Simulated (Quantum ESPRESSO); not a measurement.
Band-structure run, with input and output: TlBi₂ (part 1 of 2)

The run: band-structure run of TlBi₂ (3 atoms in the cell). Method and program: Kohn-Sham DFT of a periodic cell, AM05, PseudoDojo 0.4.1 SR PBE standard, no spin polarisation (Quantum ESPRESSO 7.5).

The structure derives from a Materials Project entry.

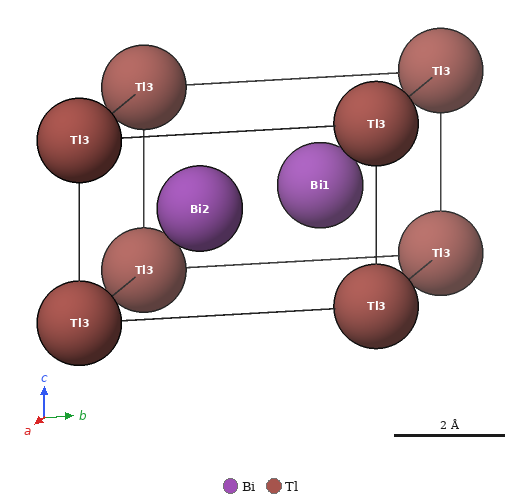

Fig. 1: The structure as given in the input (spheres-only view of the cell of the calculation, seen slightly off an axis; atoms are numbered from 1 in the order of the input). An atom can appear more than once, as a periodic image.

### The input
```
&CONTROL
  calculation = 'scf'
  prefix = 'pwscf'
  outdir = './tmp'
  pseudo_dir = './pseudo'
  tprnfor = .true.
  tstress = .true.
  disk_io = 'low'
/
&SYSTEM
  ibrav = 0
  A = 5.7086645
  nat = 3
  ntyp = 2
  ecutwfc = 66
  nbnd = 30
  input_dft = 'XC-000I-000I-120L-135L-000I-000I'
  occupations = 'smearing'
  smearing = 'fd'
  degauss = 0.00367493
/
&ELECTRONS
  conv_thr = 6d-10
  electron_maxstep = 120
  mixing_beta = 0.5
/
ATOMIC_SPECIES
Bi   208.9804 Bi.upf
Tl   204.3800 Tl.upf
CELL_PARAMETERS alat
   1.0000000005    0.0000000000    0.0000000000
  -0.5000000002    0.8660254042    0.0000000000
   0.0000000000    0.0000000000    0.5944920357
ATOMIC_POSITIONS alat
Bi    -0.0000000001    0.5773502695    0.2972460179
Bi     0.5000000003    0.2886751347    0.2972460179
Tl     0.0000000000    0.0000000000    0.0000000000
K_POINTS automatic
6 6 8 0 0 0
```

### File bands.in
```
&CONTROL
  calculation = 'bands'
  prefix = 'pwscf'
  outdir = './tmp'
  pseudo_dir = './pseudo'
  disk_io = 'low'
  verbosity = 'high'
/
&SYSTEM
  ibrav = 0
  A = 5.7086645
  nat = 3
  ntyp = 2
  ecutwfc = 66
  nbnd = 30
  input_dft = 'XC-000I-000I-120L-135L-000I-000I'
  occupations = 'smearing'
  smearing = 'fd'
  degauss = 0.00367493
/
&ELECTRONS
  conv_thr = 1d-08
  electron_maxstep = 120
  mixing_beta = 0.5
  diago_full_acc = .true.
/
ATOMIC_SPECIES
Bi   208.9804 Bi.upf
Tl   204.3800 Tl.upf
CELL_PARAMETERS alat
   1.0000000005    0.0000000000    0.0000000000
  -0.5000000002    0.8660254042    0.0000000000
   0.0000000000    0.0000000000    0.5944920357
ATOMIC_POSITIONS alat
Bi    -0.0000000001    0.5773502695    0.2972460179
Bi     0.5000000003    0.2886751347    0.2972460179
Tl     0.0000000000    0.0000000000    0.0000000000
K_POINTS crystal
60
 0.0000000000  0.0000000000  0.0000000000 1
 0.1000000000  0.0000000000  0.0000000000 1
 0.2000000000  0.0000000000  0.0000000000 1
 0.3000000000  0.0000000000  0.0000000000 1
 0.4000000000  0.0000000000  0.0000000000 1
 0.5000000000  0.0000000000  0.0000000000 1
 0.4444444444  0.1111111111  0.0000000000 1
 0.3888888889  0.2222222222  0.0000000000 1
 0.3333333333  0.3333333333  0.0000000000 1
 0.2777777778  0.2777777778  0.0000000000 1
 0.2222222222  0.2222222222  0.0000000000 1
 0.1666666667  0.1666666667  0.0000000000 1
 0.1111111111  0.1111111111  0.0000000000 1
 0.0555555556  0.0555555556  0.0000000000 1
 0.0000000000  0.0000000000  0.0000000000 1
 0.0000000000  0.0000000000  0.0625000000 1
 0.0000000000  0.0000000000  0.1250000000 1
 0.0000000000  0.0000000000  0.1875000000 1
 0.0000000000  0.0000000000  0.2500000000 1
 0.0000000000  0.0000000000  0.3125000000 1
 0.0000000000  0.0000000000  0.3750000000 1
 0.0000000000  0.0000000000  0.4375000000 1
 0.0000000000  0.0000000000  0.5000000000 1
 0.0833333333  0.0000000000  0.5000000000 1
 0.1666666667  0.0000000000  0.5000000000 1
 0.2500000000  0.0000000000  0.5000000000 1
 0.3333333333  0.0000000000  0.5000000000 1
 0.4166666667  0.0000000000  0.5000000000 1
 0.5000000000  0.0000000000  0.5000000000 1
 0.4444444444  0.1111111111  0.5000000000 1
 0.3888888889  0.2222222222  0.5000000000 1
 0.3333333333  0.3333333333  0.5000000000 1
 0.2857142857  0.2857142857  0.5000000000 1
 0.2380952381  0.2380952381  0.5000000000 1
 0.1904761905  0.1904761905  0.5000000000 1
 0.1428571429  0.1428571429  0.5000000000 1
 0.0952380952  0.0952380952  0.5000000000 1
 0.0476190476  0.0476190476  0.5000000000 1
 0.0000000000  0.0000000000  0.5000000000 1
 0.5000000000  0.0000000000  0.5000000000 1
 0.5000000000  0.0000000000  0.4500000000 1
 0.5000000000  0.0000000000  0.4000000000 1
 0.5000000000  0.0000000000  0.3500000000 1
 0.5000000000  0.0000000000  0.3000000000 1
 0.5000000000  0.0000000000  0.2500000000 1
 0.5000000000  0.0000000000  0.2000000000 1
 0.5000000000  0.0000000000  0.1500000000 1
 0.5000000000  0.0000000000  0.1000000000 1
 0.5000000000  0.0000000000  0.0500000000 1
 0.5000000000  0.0000000000  0.0000000000 1
 0.3333333333  0.3333333333  0.0000000000 1
 0.3333333333  0.3333333333  0.0555555556 1
 0.3333333333  0.3333333333  0.1111111111 1
 0.3333333333  0.3333333333  0.1666666667 1
 0.3333333333  0.3333333333  0.2222222222 1
 0.3333333333  0.3333333333  0.2777777778 1
 0.3333333333  0.3333333333  0.3333333333 1
 0.3333333333  0.3333333333  0.3888888889 1
 0.3333333333  0.3333333333  0.4444444444 1
 0.3333333333  0.3333333333  0.5000000000 1
```

Hardware: 1 thread of Intel Xeon @ 2.30GHz (Granite Rapids), 24 GiB of memory available, shared host.

Launch command:
```bash
OMP_NUM_THREADS=1 pw.x -in pw.in > pw.out
OMP_NUM_THREADS=1 pw.x -in bands.in > bands.out
```

### The program's output
```
This program is part of the open-source Quantum ESPRESSO suite
     for quantum simulation of materials; please cite
         "P. Giannozzi et al., J. Phys.:Condens. Matter 21 395502 (2009);
         "P. Giannozzi et al., J. Phys.:Condens. Matter 29 465901 (2017);
         "P. Giannozzi et al., J. Chem. Phys. 152 154105 (2020);
          URL
     in publications or presentations arising from this work. More details at

     IMPORTANT: XC functional enforced from input :
     Exchange-correlation= XC-000I-000I-120L-135L-000I-000I
                           (   0   0 120 135   0   0   0)
     Any further DFT definition will be discarded
     Please, verify this is what you really want

     Message from routine setup:
     using ibrav=0 with symmetry is DISCOURAGED, use correct ibrav instead

     G-vector sticks info
     --------------------
     sticks:   dense  smooth     PW     G-vecs:    dense   smooth      PW
     Sum        2107    2107    613                46755    46755    7301

     Using Slab Decomposition

     bravais-lattice index     =            0
     lattice parameter (alat)  =      10.7878  a.u.
     unit-cell volume          =     646.3635 (a.u.)^3
     number of atoms/cell      =            3
     number of atomic types    =            2
     number of electrons       =        43.00
     number of Kohn-Sham states=           30
     kinetic-energy cutoff     =      66.0000  Ry
     charge density cutoff     =     264.0000  Ry
     scf convergence threshold =      6.0E-10
     mixing beta               =       0.5000
     number of iterations used =            8  plain     mixing
     Exchange-correlation= XC-000I-000I-120L-135L-000I-000I
                           (   0   0 120 135   0   0   0)

     celldm(1)=  10.787812  celldm(2)=   0.000000  celldm(3)=   0.000000
     celldm(4)=   0.000000  celldm(5)=   0.000000  celldm(6)=   0.000000

     crystal axes: (cart. coord. in units of alat)
               a(1) = (   1.000000   0.000000   0.000000 )
               a(2) = (  -0.500000   0.866025   0.000000 )
               a(3) = (   0.000000   0.000000   0.594492 )

     reciprocal axes: (cart. coord. in units 2 pi/alat)
               b(1) = (  1.000000  0.577350 -0.000000 )
               b(2) = (  0.000000  1.154701  0.000000 )
               b(3) = (  0.000000 -0.000000  1.682108 )

     PseudoPot. # 1 for Bi read from file:
     Bi.upf
     Pseudo is Norm-conserving + core correction, Zval = 15.0
     Generated using ONCVPSP code by D. R. Hamann
     Using radial grid of 1490 points,  6 beta functions with:
                l(1) =   0
                l(2) =   0
                l(3) =   1
                l(4) =   1
                l(5) =   2
                l(6) =   2

     PseudoPot. # 2 for Tl read from file:
     Tl.upf
     Pseudo is Norm-conserving + core correction, Zval = 13.0
     Generated using ONCVPSP code by D. R. Hamann
     Using radial grid of 2032 points,  6 beta functions with:
                l(1) =   0
                l(2) =   0
                l(3) =   1
                l(4) =   1
                l(5) =   2
                l(6) =   2

     atomic species   valence    mass     pseudopotential
     Bi               15.00   208.98040     Bi( 1.00)
     Tl               13.00   204.38000     Tl( 1.00)

     24 Sym. Ops., with inversion, found

   Cartesian axes

     site n.     atom                  positions (alat units)
         1        Bi     tau(   1) = (  -0.0000000   0.5773503   0.2972460  )
         2        Bi     tau(   2) = (   0.5000000   0.2886751   0.2972460  )
         3        Tl     tau(   3) = (   0.0000000   0.0000000   0.0000000  )

     number of k points=    35  Fermi-Dirac smearing, width (Ry)=  0.0037
                       cart. coord. in units 2pi/alat
        k(    1) = (   0.0000000   0.0000000   0.0000000), wk =   0.0069444
        k(    2) = (   0.0000000   0.0000000   0.2102635), wk =   0.0138889
        k(    3) = (   0.0000000   0.0000000   0.4205271), wk =   0.0138889
        k(    4) = (   0.0000000   0.0000000   0.6307906), wk =   0.0138889
        k(    5) = (   0.0000000   0.0000000  -0.8410542), wk =   0.0069444
        k(    6) = (   0.0000000   0.1924501   0.0000000), wk =   0.0416667
        k(    7) = (   0.0000000   0.1924501   0.2102635), wk =   0.0833333
        k(    8) = (   0.0000000   0.1924501   0.4205271), wk =   0.0833333
        k(    9) = (   0.0000000   0.1924501   0.6307906), wk =   0.0833333
        k(   10) = (   0.0000000   0.1924501  -0.8410542), wk =   0.0416667
        k(   11) = (   0.0000000   0.3849002   0.0000000), wk =   0.0416667
        k(   12) = (   0.0000000   0.3849002   0.2102635), wk =   0.0833333
        k(   13) = (   0.0000000   0.3849002   0.4205271), wk =   0.0833333
        k(   14) = (   0.0000000   0.3849002   0.6307906), wk =   0.0833333
        k(   15) = (   0.0000000   0.3849002  -0.8410542), wk =   0.0416667
        k(   16) = (   0.0000000  -0.5773503   0.0000000), wk =   0.0208333
        k(   17) = (   0.0000000  -0.5773503   0.2102635), wk =   0.0416667
        k(   18) = (   0.0000000  -0.5773503   0.4205271), wk =   0.0416667
        k(   19) = (   0.0000000  -0.5773503   0.6307906), wk =   0.0416667
        k(   20) = (   0.0000000  -0.5773503  -0.8410542), wk =   0.0208333
        k(   21) = (   0.1666667   0.2886751   0.0000000), wk =   0.0416667
        k(   22) = (   0.1666667   0.2886751   0.2102635), wk =   0.0833333
        k(   23) = (   0.1666667   0.2886751   0.4205271), wk =   0.0833333
        k(   24) = (   0.1666667   0.2886751   0.6307906), wk =   0.0833333
        k(   25) = (   0.1666667   0.2886751  -0.8410542), wk =   0.0416667
        k(   26) = (   0.1666667   0.4811252   0.0000000), wk =   0.0833333
        k(   27) = (   0.1666667   0.4811252   0.2102635), wk =   0.1666667
        k(   28) = (   0.1666667   0.4811252   0.4205271), wk =   0.1666667
        k(   29) = (   0.1666667   0.4811252   0.6307906), wk =   0.1666667
        k(   30) = (   0.1666667   0.4811252  -0.8410542), wk =   0.0833333
        k(   31) = (   0.3333333   0.5773503   0.0000000), wk =   0.0138889
        k(   32) = (   0.3333333   0.5773503   0.2102635), wk =   0.0277778
        k(   33) = (   0.3333333   0.5773503   0.4205271), wk =   0.0277778
        k(   34) = (   0.3333333   0.5773503   0.6307906), wk =   0.0277778
        k(   35) = (   0.3333333   0.5773503  -0.8410542), wk =   0.0138889

     Dense  grid:    46755 G-vectors     FFT dimensions: (  60,  60,  36)

     WARNING: libxc functional with ID  120 depends
      on external parameters: check the user_guide of
      QE if you need to modify them or to check their
      default values.

     WARNING: libxc functional with ID  135 depends
      on external parameters: check the user_guide of
      QE if you need to modify them or to check their
      default values.

     Initial potential from superposition of free atoms

     starting charge      42.9933, renormalised to      43.0000
     Starting wfcs are   27 randomized atomic wfcs +    3 random wfcs

     Self-consistent Calculation

     iteration #  1     ecut=    66.00 Ry     beta= 0.50
     Davidson diagonalization with overlap
     ethr =  1.00E-02,  avg # of iterations =  4.8

     Threshold (ethr) on eigenvalues was too large:
     Diagonalizing with lowered threshold

     Davidson diagonalization with overlap
     ethr =  3.15E-05,  avg # of iterations =  6.8

     total energy              =    -448.33990397 Ry
     estimated scf accuracy    <       0.01435763 Ry

     iteration #  2     ecut=    66.00 Ry     beta= 0.50
     Davidson diagonalization with overlap
     ethr =  3.34E-05,  avg # of iterations =  2.0

     total energy              =    -448.34237503 Ry
     estimated scf accuracy    <       0.00099382 Ry

     iteration #  3     ecut=    66.00 Ry     beta= 0.50
     Davidson diagonalization with overlap
     ethr =  2.31E-06,  avg # of iterations =  2.7

     total energy              =    -448.34258689 Ry
     estimated scf accuracy    <       0.00015908 Ry

     iteration #  4     ecut=    66.00 Ry     beta= 0.50
     Davidson diagonalization with overlap
     ethr =  3.70E-07,  avg # of iterations =  1.9

     total energy              =    -448.34261250 Ry
     estimated scf accuracy    <       0.00002655 Ry

     iteration #  5     ecut=    66.00 Ry     beta= 0.50
     Davidson diagonalization with overlap
     ethr =  6.17E-08,  avg # of iterations =  1.9

     total energy              =    -448.34261452 Ry
     estimated scf accuracy    <       0.00000043 Ry

     iteration #  6     ecut=    66.00 Ry     beta= 0.50
     Davidson diagonalization with overlap
     ethr =  9.88E-10,  avg # of iterations =  3.0

     total energy              =    -448.34261464 Ry
     estimated scf accuracy    <       0.00000005 Ry

     iteration #  7     ecut=    66.00 Ry     beta= 0.50
     Davidson diagonalization with overlap
     ethr =  1.22E-10,  avg # of iterations =  2.1

     total energy              =    -448.34261465 Ry
     estimated scf accuracy    <          7.1E-09 Ry

     iteration #  8     ecut=    66.00 Ry     beta= 0.50
     Davidson diagonalization with overlap
     ethr =  1.64E-11,  avg # of iterations =  2.0

     End of self-consistent calculation

          k = 0.0000 0.0000 0.0000 (  5813 PWs)   bands (ev):

   -12.2025 -12.1208 -12.1208 -12.1025 -12.0480 -12.0480 -12.0373 -12.0373
   -11.9974 -11.9974  -2.1415  -0.9799  -0.6922  -0.6922  -0.5497  -0.5497
     0.7857   4.6582   7.5571   7.5571   8.8436   8.8436  12.9421  16.0288
    17.1996  17.2046  17.2046  19.4356  21.2819  21.5905

          k = 0.0000 0.0000 0.2103 (  5807 PWs)   bands (ev):

   -12.1755 -12.1198 -12.1198 -12.0732 -12.0579 -12.0579 -12.0365 -12.0365
   -12.0056 -12.0056  -1.9701  -0.8948  -0.6842  -0.6842  -0.5873  -0.5873
     0.9429   4.7737   7.7203   7.7203   9.0913   9.0913  11.2914  14.3558
    17.0282  17.0282  17.3417  19.3236  19.4841  19.4841

          k = 0.0000 0.0000 0.4205 (  5825 PWs)   bands (ev):

   -12.1176 -12.1176 -12.1101 -12.0818 -12.0818 -12.0348 -12.0348 -12.0252
   -12.0252 -12.0021  -1.4894  -0.6891  -0.6755  -0.6755  -0.6650  -0.6650
     1.3825   5.0245   8.1657   8.1657   9.1270   9.8105   9.8105  11.7874
    14.3924  15.9783  15.9783  17.2223  17.2223  20.4108

          k = 0.0000 0.0000 0.6308 (  5848 PWs)   bands (ev):
```

The AM05 band structure behind this (3 atoms in its input) took 87 s on one thread of Intel Xeon 6985P-C (Granite Rapids). The machine was shared with other jobs.
